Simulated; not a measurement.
# Phonon transport in ZnO (zincite, P6_3mc)

How well does the lattice of ZnO (zincite) conduct heat?

Experimental results on record:
- thermal conductivity 60 W/m/K near room temperature (given in “Combining the AFLOW GIBBS and Elastic Libraries to efficiently and robustly screen thermo-mechanical properties of solids”, 2017, arXiv:1611.05714)

Method: DFT LDA, scalar-relativistic, plane waves, PAW; PAW set soft_1.

### 1. The structure

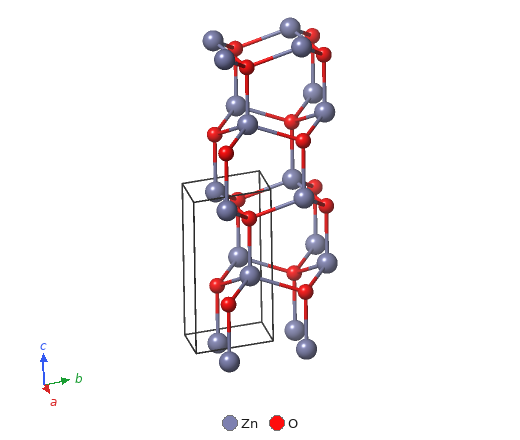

The starting structure, seen slightly off an axis (zinc blue, oxygen red). 2×2×2 cells are drawn. Some periodic images of atoms are drawn too.

### 2. Probe on a coarse mesh

A cheap single point shows whether the cell is a metal or an insulator and how far it is from rest; that sets the k-mesh and the occupations of what follows.

Contents of input.yaml:

```yaml
crystal:
  lattice:
    - [3.249308, 0.0, 0.0]
    - [-1.624654, 2.8139832727, 0.0]
    - [0.0, 0.0, 5.205709]
  atoms:
    - { symbol: Zn, position: [0.3333333333, 0.6666666667, 0.5] }
    - { symbol: Zn, position: [0.6666666667, 0.3333333333, 0.0] }
    - { symbol: O, position: [0.6666666667, 0.3333333333, 0.37901] }
    - { symbol: O, position: [0.3333333333, 0.6666666667, 0.87901] }
kpoints:
  mp_grid: { grid: [6, 6, 4] }
hamiltonian:
  xc: lda
  pseudopotentials: { kind: paw, paw: { folder: soft_1 }, xc_functional: pbe }
scf:
  occupations: { method: gaussian, width: 0.1 }
  lower_state_search: "off"
output:
  forces: true
  stress: true
  eigenvalues: true
```

On the command line:

```bash
dft run input.yaml --threads 18 --pin off --max-ram 92160MiB --backend cuda --events-out ev --progress --plain --runs-dir out --max-vram 78GiB
```

Numbers of over 12 decimals in the logs are rounded to 6 here.

What it wrote:

```text
Engine: dft, aarch64-unknown-linux-gnu
Pseudopotentials: kind: paw
Pseudopotential: Zn, paw, valence charge 12, recommended cutoff 420 eV (normal), soft_1/Zn.paw
Pseudopotential: O, paw, valence charge 6, recommended cutoff 420 eV (normal), soft_1/O.paw
Functional definition: SPW92
  exchange = slater_x
  correlation = pw_c
device memory: the entry about to start is reckoned to put 0.8 GiB on a device that reports 159.9 GiB free (of which the cap on the GPU budget leaves the run 78.0 GiB)
GPU FFT provider: cuFFT
GPU libraries: cuBLAS 13.8.1, cuFFT 12.4.0, cuSOLVER 12.3.2
GPU matrix products: emulated (plane waves: as basis.precision tells), large ones in fixed point in workspaces of 1.00 GiB
Crystal: 4 atoms, lattice volume = 47.598 Å³
Basis set: ecut = 420 eV, 941 PW (Γ)
Bands: 22, of which v1, the nominal top of the filled ones, is band 18 counted from 1 (17 counted from 0)
Symmetry: 12 space group operations
Space group: P63mc (ITA 186), of the structure as read, at distance tolerance 3.6e-5 Å
k-points: 21 of 144 (time reversal used)
Non-local potential: Zn, projectors of the file, l = 0: 2, l = 1: 2, l = 2: 3, l = 3: 1
Non-local potential: O, projectors of the file, l = 0: 2, l = 1: 2, l = 2: 1
PAW form: soft (Blöchl's): semilocal exchange-correlation on the pseudo side does not see the compensation charge
PAW frozen core: Zn, regenerated for the run's functional, and the local potential with it (the file was generated under x = pbe(κ = 0.804, μ = 0.219515), c = pbe(β = 0.066725))
PAW frozen core: O, regenerated for the run's functional, and the local potential with it (the file was generated under x = pbe(κ = 0.804, μ = 0.219515), c = pbe(β = 0.066725))
PAW one-centre angular grid: Zn, 590 points (default); XC on 64 Gauss nodes
PAW one-centre angular grid: O, 110 points (default); XC on 64 Gauss nodes
Initial density: superposition of atomic densities (chi_scale 0.1, normalization cell, long waves kept (reshape's long-wave potential 0.00 eV rms))
Initial wavefunctions: pseudopotential atomic-orbital guess
GPU buffer pool allocated for 20736 grid points (all kernels)
GPU transforms: local potential and band sums: pruned to the plane-wave sphere, on 24×24×36
Functional: x = slater, c = lda
SCF iter   1: F=—  HF=-7604.879973 eV  |F-HF|=—  |Δ(HF+E_count)|=         —  Δρ=1.09e-1  dr2=3.07e0  ethr=3.10e-3  ⟨swp⟩=5.0  Hψ=2223  notcnv=0
preconditioner: auto → Resta (q_TF=auto, 2.604 Å⁻¹)  ε∞=6.5  [insulator: Δε(μ)=1.122 eV  Ē_g=13.796 eV  σ=0.100 eV  W_gap=1.00  n_scr=22 (ndim 8)  ℏωp=32.3 eV  f_vac=0.000  D(μ)=0.00/eV (n_scr^D=0)  ε∞_Penn≈6.5]
SCF iter   2: F=—  HF=-7604.015337 eV  |F-HF|=—  |Δ(HF+E_count)|=   8.65e-1  Δρ=2.24e-2  dr2=1.73e-1  ethr=3.10e-3  ⟨swp⟩=2.4  Hψ=1062  notcnv=0
SCF iter   3: F=—  HF=-7603.907305 eV  |F-HF|=—  |Δ(HF+E_count)|=   1.08e-1  Δρ=1.64e-2  dr2=1.14e-1  ethr=4.80e-4  ⟨swp⟩=2.0  Hψ=1050  notcnv=0
SCF iter   4: F=—  HF=-7603.894320 eV  |F-HF|=—  |Δ(HF+E_count)|=   1.30e-2  Δρ=7.00e-3  dr2=1.47e-2  ethr=3.17e-4  ⟨swp⟩=2.0  Hψ=882  notcnv=0
SCF iter   5: F=—  HF=-7603.899723 eV  |F-HF|=—  |Δ(HF+E_count)|=   5.40e-3  Δρ=1.77e-3  dr2=1.94e-3  ethr=4.08e-5  ⟨swp⟩=2.7  Hψ=1017  notcnv=0
SCF iter   6: F=—  HF=-7603.899502 eV  |F-HF|=—  |Δ(HF+E_count)|=   2.20e-4  Δρ=6.93e-4  dr2=1.61e-4  ethr=5.39e-6  ⟨swp⟩=2.9  Hψ=831  notcnv=0
SCF iter   7: F=—  HF=-7603.899579 eV  |F-HF|=—  |Δ(HF+E_count)|=   7.62e-5  Δρ=1.57e-4  dr2=5.74e-6  ethr=4.48e-7  ⟨swp⟩=2.4  Hψ=815  notcnv=0
SCF iter   8: F=—  HF=-7603.899628 eV  |F-HF|=—  |Δ(HF+E_count)|=   4.98e-5  Δρ=1.82e-5  dr2=1.82e-7  ethr=1.59e-8  ⟨swp⟩=2.0  Hψ=766  notcnv=0
SCF iter   9: F=-7603.899628 eV  HF=-7603.899628 eV  |F-HF|=3.17e-10  |Δ(HF+E_count)|=   5.83e-8  Δρ=2.69e-6  dr2=4.37e-9  ethr=2.78e-10  ⟨swp⟩=5.0  Hψ=2083  notcnv=0
SCF 1 converged in 9 iterations: F = -7603.899628 eV  dr2 = 4.37e-9
  greatest PAW one-centre occupation: 0.988 electrons in one spin orbital (limit 2), on the Zn atom at site 1 (counted from 0), in its partial waves of l = 2
SCF converged after 9 iterations
Free energy (F): -7603.899628 eV
Harris-Foulkes:  -7603.899628 eV  (|F-HF|=3.17e-10)
Internal energy: -7603.899628 eV  (E = F + TS)
E sigma→0 (E₀):  -7603.899628 eV
Fermi energy:    7.096962 eV
--- Per-component energies (eV) ---
  E_band       = 47.183052
  E_kinetic    = 628.293900
  E_local      = -4444.213136  (includes V_loc(G=0)·N_el)
  E_nonlocal   = 1762.608399
  E_hartree    = 1661.236576
  E_xc         = -294.509486
  E_vxc        = -282.037028  (∫ρ·V_xc dr)
  E_paw        = -3958.030456  (= ΣΔE_a)
  E_vpaw       = -939.944068  (= ΣTr[D̂ρ^β])
  E_aug_tail   = 0.001190  (compensation charges beyond the density's cutoff)
  E_ewald      = -2962.594745
  E_core_change = 3.308130  (= ΣΔE_core)
  E_smearing   = -0.000000  (= −TS)
  E_closure    = 0.000000  (closes the sum)
  Σ components = -7603.899628   (vs F -7603.899628, Δ=0.00e0)
--- Forces (eV/Å), atoms counted from 1 ---
  atom   1  Zn     0.00000000    -0.00000000    -0.05162876
  atom   2  Zn     0.00000000     0.00000000    -0.05162876
  atom   3  O      0.00000000    -0.00000000     0.05161702
  atom   4  O     -0.00000000     0.00000000     0.05161702
  max |Σ_I F_I| component: 2.35e-5 eV/Å
--- Stress (GPa, compression-positive) ---
       -7.617593      -0.000000      -0.000000
        0.000000      -7.617593      -0.000000
        0.000000      -0.000000      -5.917380
  P = ⅓ Tr σ = -7.0509 GPa (-70.509 kbar)
--- Band table (eV; the first three rows and the last of 21) ---
  k-point 0: bands = [... 14 lower, 5.9085, 6.6539, 6.7281, 6.7281, 7.4566, 11.8042, 14.8421, 19.3897]
  k-point 1: bands = [... 14 lower, 6.0307, 6.0307, 6.6103, 6.6103, 8.6020, 11.3208, 15.2872, 18.8809]
  k-point 2: bands = [... 14 lower, 6.3228, 6.3228, 6.3228, 6.3228, 10.1079, 10.1079, 16.6525, 16.6525]
  k-point 20: bands = [... 14 lower, 4.0035, 4.0035, 5.4900, 5.4900, 14.5820, 14.5820, 14.6113, 14.6113]
```

It took 0.89 s on 1 × NVIDIA GB200 with 18 threads of Arm Neoverse V2, shared host; peak memory 1.1 GiB.

A gap read on the k-mesh alone can miss the band edges.

Numbers from this step:

| Property | Result |
| --- | --- |
| pressure | -7.051 GPa |
| volume per atom | 11.90 Å³/atom |
| gap on the k-mesh | 0.7285 eV |

Force by atom:

```csv
atom,x (eV/Å),y (eV/Å),z (eV/Å),size
Zn1,0.0000,0.0000,-0.0516,0.0516
Zn2,0.0000,0.0000,-0.0516,0.0516
O3,0.0000,0.0000,0.0516,0.0516
O4,0.0000,0.0000,0.0516,0.0516
```

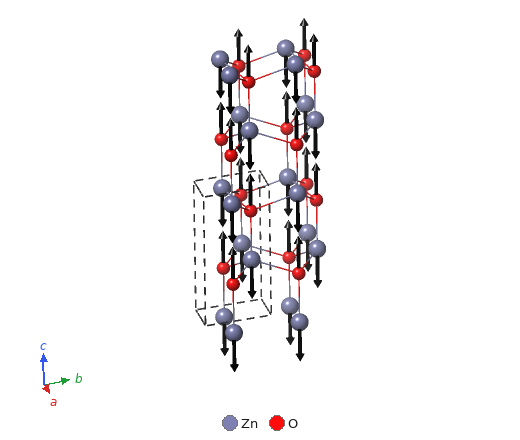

Force as arrows, the longest 0.0516 eV/Å. 2×2×2 cells are drawn. Some periodic images of atoms are drawn too.

The start is under -7.1 GPa at this level and looks like an insulator or semiconductor on this mesh.

### 3. Relaxation

The vibrations must be taken about the equilibrium of this functional, not about the starting cell, so the structure is relaxed.

input.yaml, the sections that differ from step 2:

```yaml
kpoints:
  mp_grid: { grid: [9, 9, 6] }
scf:
  occupations: { method: gaussian, width: 0.02 }
  lower_state_search: "off"
relax:
  adjacent_minimum: "off"
  f_tol: 0.005
  max_steps: 80
  cell: { stress_tol: 0.05 }
# crystal, hamiltonian, output: as in step 2
```

What it wrote:

```text
[...]
Crystal: 4 atoms, lattice volume = 47.598 Å³
Basis set: ecut = 420 eV, 941 PW (Γ)
Bands: 22, of which v1, the nominal top of the filled ones, is band 18 counted from 1 (17 counted from 0)
Symmetry: 12 space group operations
[...]
k-points: 48 of 486 (time reversal used)
[...]
SCF iter   1: F=—  HF=-7604.881635 eV  |F-HF|=—  |Δ(HF+E_count)|=         —  Δρ=1.09e-1  dr2=3.06e0  ethr=3.10e-3  ⟨swp⟩=6.1  Hψ=5135  notcnv=0
[...]
SCF iter   2: F=—  HF=-7604.017421 eV  |F-HF|=—  |Δ(HF+E_count)|=   8.64e-1  Δρ=2.24e-2  dr2=1.72e-1  ethr=3.10e-3  ⟨swp⟩=2.5  Hψ=2432  notcnv=0
[...]
SCF iter   9: F=-7603.901886 eV  HF=-7603.901886 eV  |F-HF|=6.46e-11  |Δ(HF+E_count)|=   4.96e-8  Δρ=2.78e-6  dr2=4.53e-9  ethr=2.78e-10  ⟨swp⟩=5.0  Hψ=4733  notcnv=0
SCF 1 converged in 9 iterations: F = -7603.901886 eV  dr2 = 4.53e-9
[...]
relax step   1: F+E_penalty+E_count = -7603.90188553 eV  Δ(F+E_penalty+E_count) = +0.000e0 eV  max|allowed force component| = 5.162e-2 eV/Å  Δτ_max = 0.0000 Å  P = -7.043 GPa  Ω = 47.598 Å³  (9 SCF iters, dr2 threshold 1.00e-7 eV, accepted)
[...]
Crystal: 4 atoms, lattice volume = 46.412 Å³
[...]
iter 1 solved again at ethr=8.58e-6 eV; its pass at ethr=3.10e-3 eV (dr2=3.09e-3 eV) is discarded
[...]
SCF iter   2: F=—  HF=-7603.946268 eV  |F-HF|=—  |Δ(HF+E_count)|=   7.13e-4  Δρ=7.40e-4  dr2=2.48e-4  ethr=8.20e-6  ⟨swp⟩=2.0  Hψ=2001  notcnv=0
[...]
SCF iter   6: F=-7603.946248 eV  HF=-7603.946248 eV  |F-HF|=8.03e-8  |Δ(HF+E_count)|=   1.17e-6  Δρ=1.79e-5  dr2=9.42e-8  ethr=1.11e-9  ⟨swp⟩=4.7  Hψ=5771  notcnv=0
SCF 2 converged in 6 iterations: F = -7603.946248 eV  dr2 = 9.42e-8
[...]
relax step   2: F+E_penalty+E_count = -7603.94624794 eV  Δ(F+E_penalty+E_count) = -4.436e-2 eV  max|allowed force component| = 3.854e-2 eV/Å  Δτ_max = 0.0007 Å  P = -3.473 GPa  Ω = 46.412 Å³  energy of the carried Pulay correction = +4.243e-3 eV  (6 SCF iters, dr2 threshold 4.00e-7 eV, accepted)
[...]
relax step   3: F+E_penalty+E_count = -7603.96201864 eV  Δ(F+E_penalty+E_count) = -1.577e-2 eV  max|allowed force component| = 8.623e-4 eV/Å  Δτ_max = 0.0007 Å  P = +0.314 GPa  Ω = 45.306 Å³  energy of the carried Pulay correction = +8.293e-3 eV  (6 SCF iters, dr2 threshold 4.00e-7 eV, accepted)
[...]
relax step   4: F+E_penalty+E_count = -7603.96178454 eV  Δ(F+E_penalty+E_count) = +2.341e-4 eV  max|allowed force component| = 4.838e-4 eV/Å  Δτ_max = 0.0000 Å  P = +0.003 GPa  Ω = 45.392 Å³  energy of the carried Pulay correction = +7.975e-3 eV  (4 SCF iters, dr2 threshold 2.65e-7 eV, accepted)
[...]
relax step   5: F+E_penalty+E_count = -7603.95525007 eV  Δ(F+E_penalty+E_count) = +6.534e-3 eV  max|allowed force component| = 6.841e-4 eV/Å  Δτ_max = 0.0000 Å  P = -0.209 GPa  Ω = 45.392 Å³  stress off target by 2.25e-1 GPa  SCF on the basis re-selected at this cell (its energy is not comparable with the rows above)  (7 SCF iters)
[...]
relax step   6: F+E_penalty+E_count = -7603.95549832 eV  Δ(F+E_penalty+E_count) = -2.483e-4 eV  max|allowed force component| = 3.586e-4 eV/Å  Δτ_max = 0.0001 Å  P = -0.002 GPa  Ω = 45.334 Å³  energy of the carried Pulay correction = +2.095e-4 eV  (4 SCF iters, dr2 threshold 1.26e-7 eV, accepted)
[...]
SCF iter   2: F=—  HF=-7603.955352 eV  |F-HF|=—  |Δ(HF+E_count)|=   1.36e-4  Δρ=7.61e-6  dr2=1.39e-8  ethr=3.06e-10  ⟨swp⟩=2.9  Hψ=2160  notcnv=0
[...]
SCF iter   7: F=-7603.955352 eV  HF=-7603.955352 eV  |F-HF|=9.09e-13  |Δ(HF+E_count)|=  7.28e-12  Δρ=8.50e-8  dr2=2.21e-12  ethr=1.00e-12  ⟨swp⟩=4.0  Hψ=3740  notcnv=0
SCF 7 converged in 7 iterations: F = -7603.955352 eV  dr2 = 2.21e-12
relax step   7: F+E_penalty+E_count = -7603.95535225 eV  Δ(F+E_penalty+E_count) = +1.461e-4 eV  max|allowed force component| = 3.470e-4 eV/Å  Δτ_max = 0.0000 Å  P = -0.005 GPa  Ω = 45.334 Å³  stress off target by 9.13e-3 GPa  SCF on the basis re-selected at this cell (its energy is not comparable with the rows above)  (7 SCF iters)
basis re-selected at this cell: Δ(F+E_penalty+E_count) = +1.461e-4 eV, ΔP = -0.003 GPa vs the last step (what re-selecting the basis moved, of the pressure what is left beyond the Pulay correction that the steps carried, after the strain that the cell walked since its last selection, with what the two solves' SCF thresholds leave and, on support functions, any second-order correction that the steps lacked; it is no m [...]
SCF converged after 7 iterations
Free energy (F): -7603.955352 eV
[...]
Internal energy: -7603.955352 eV  (E = F + TS)
E sigma→0 (E₀):  -7603.955352 eV
Fermi energy:    7.884117 eV
[...]
--- Forces (eV/Å), atoms counted from 1 ---
  atom   1  Zn    -0.00000000     0.00000000     0.00034386
  atom   2  Zn    -0.00000000     0.00000000     0.00034386
  atom   3  O     -0.00000000     0.00000000    -0.00035010
  atom   4  O     -0.00000000    -0.00000000    -0.00035010
  max |Σ_I F_I| component: 1.25e-5 eV/Å
--- Stress (GPa, compression-positive) ---
       -0.009128       0.000000       0.000000
        0.000000      -0.009128       0.000000
        0.000000       0.000000       0.002577
  P = ⅓ Tr σ = -0.0052 GPa (-0.052 kbar)
--- Band table (eV; the first three rows and the last of 48) ---
  k-point 0: bands = [... 14 lower, 6.6272, 7.3796, 7.4870, 7.4870, 8.2809, 12.7707, 15.6760, 20.4732]
  k-point 1: bands = [... 14 lower, 6.6852, 6.8177, 7.4305, 7.4305, 8.9280, 12.5255, 15.8905, 20.4764]
  k-point 2: bands = [... 14 lower, 6.8443, 6.8443, 7.2747, 7.2747, 9.9392, 11.8745, 16.5114, 18.9490]
  k-point 47: bands = [... 14 lower, 4.6038, 4.6038, 6.1142, 6.1142, 15.4053, 15.4053, 15.5625, 15.5625]
--- Relaxed structure (5 steps of the walk, 5 accepted, 2 SCFs on fresh bases) ---
  F+E_penalty+E_count = -7603.95535225 eV   max|allowed force component| = 3.470e-4 eV/Å   (the final SCF, on the basis selected at the relaxed cell)
  cell:  # Å, volume = 45.3345 Å³
    - [3.187455, 0, 0]
    - [-1.593727, 2.760417, -1.524357983550655e-18]
    - [0, -2.8199755667166265e-18, 5.152403]
  atoms:
    - { symbol: Zn, position: [0.333333, 0.666667, 0.500272] }
    - { symbol: Zn, position: [0.666667, 0.333333, 0.000272444] }
    - { symbol: O, position: [0.666667, 0.333333, 0.378738] }
    - { symbol: O, position: [0.333333, 0.666667, 0.878738] }
```

Wall time 4.5 s (1 × NVIDIA GB200 with 18 threads); peak memory 1.1 GiB.

Step by step:

```csv
step,energy less that of the first step (eV),largest force component (eV/Å),pressure (GPa),volume (Å³)
1,0.0000,0.0516,-7.04,47.60
2,-0.0444,0.0385,-3.47,46.41
3,-0.0601,0.0009,0.31,45.31
4,-0.0599,0.0005,0.00,45.39
5,-0.0534,0.0007,-0.21,45.39
6,-0.0536,0.0004,0.00,45.33
7*,-0.0535,0.0003,-0.01,45.33
```

Relaxation steps marked * repeat the geometry before them on a plane-wave basis chosen anew for their cell, so energy and pressure can jump there. The log counts 2 steps on a newly chosen plane-wave basis, not all of them marked here; energy and pressure can jump at such steps.

The run keeps the 12 symmetry operations that it works with, so distortions that break them were not tested.

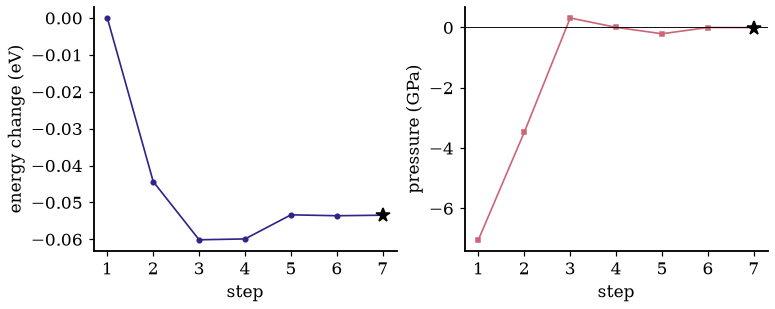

Energy and pressure along the relaxation. Stars mark steps on a basis chosen anew.

```csv
"conventional cell, symmetrised",before,after,change
a (Å),3.249,3.187,-1.9 %
b (Å),3.249,3.187,-1.9 %
c (Å),5.206,5.152,-1.0 %
volume (Å³/atom),11.90,11.33,-4.8 %
```

This step gave:

| Property | Result |
| --- | --- |
| pressure | -0.005226 GPa |
| gap on the k-mesh | 0.7939 eV |
| volume per atom | 11.33 Å³/atom |

The relaxation ends with a largest force component of 3.5e-4 eV/Å and a pressure of -0.01 GPa.

### 4. Tight relaxation

The relaxation is repeated with tighter thresholds on force and stress, since phonons are sensitive to what is left; a change of mesh or smearing in the input moves the cell too.

input.yaml, the sections that differ from step 3:

```yaml
crystal:
  lattice:
    - [3.1874549898, 0.0, 0.0]
    - [-1.5937274949, 2.7604169946, 0.0]
    - [0.0, 0.0, 5.1524030769]
  atoms:
    - { symbol: Zn, position: [0.3333333333, 0.6666666667, 0.5002724439] }
    - { symbol: Zn, position: [0.6666666667, 0.3333333333, 0.0002724439] }
    - { symbol: O, position: [0.6666666667, 0.3333333333, 0.3787375561] }
    - { symbol: O, position: [0.3333333333, 0.6666666667, 0.8787375561] }
scf:
  occupations: { method: fixed }
  lower_state_search: "off"
relax:
  adjacent_minimum: "off"
  f_tol: 0.001
  max_steps: 60
  cell: { stress_tol: 0.01 }
# kpoints, hamiltonian, output: as in step 3
```

What it wrote:

```text
[...]
GPU FFT provider: cuFFT
GPU libraries: cuBLAS 13.8.1, cuFFT 12.4.0, cuSOLVER 12.3.2
[...]
Crystal: 4 atoms, lattice volume = 45.334 Å³
Basis set: ecut = 420 eV, 881 PW (Γ)
Bands: 22, of which v1, the nominal top of the filled ones, is band 18 counted from 1 (17 counted from 0)
Symmetry: 12 space group operations
[...]
--- Relaxed structure (1 steps of the walk, 1 accepted, 1 SCFs on fresh bases) ---
[...]
cell:  # Å, volume = 45.3345 Å³
    - [3.187455, 0.0, 0.0]
    - [-1.593727, 2.760417, 0.0]
    - [0.0, 0.0, 5.1524030769]
  atoms:
    - { symbol: Zn, position: [0.333333, 0.666667, 0.5002724439] }
    - { symbol: Zn, position: [0.666667, 0.333333, 0.0002724439] }
    - { symbol: O, position: [0.666667, 0.333333, 0.378738] }
    - { symbol: O, position: [0.333333, 0.666667, 0.878738] }
[key lines of the parts left out:]
SCF converged after 7 iterations
Free energy (F): -7603.955352 eV
Fermi energy:    7.486972 eV
P = ⅓ Tr σ = -0.0052 GPa (-0.052 kbar)
```

It took 1.6 s on 1 × NVIDIA GB200 with 18 threads; peak memory 1.1 GiB.

Little changed from the start: no atom moved by 0.005 Å and no cell edge by 0.1 %.

This step gave:

```
pressure : -0.005231 GPa
```

The residual pressure is -0.0052 GPa, small enough for phonons.

(Part 1 of 4 ends here.)

[Logs are printed without paths, hosts, clocks, repeated set-up lines and the standing remarks that a program may print on its own settings, such as how far it seeks lower states.]

[Hosts, paths, dates, database ids (printed as entryN), source tags and the programs' standing remarks are cut or masked in the printed files.]

[A step with changed settings may run another functional than the one named; its input shows which.]
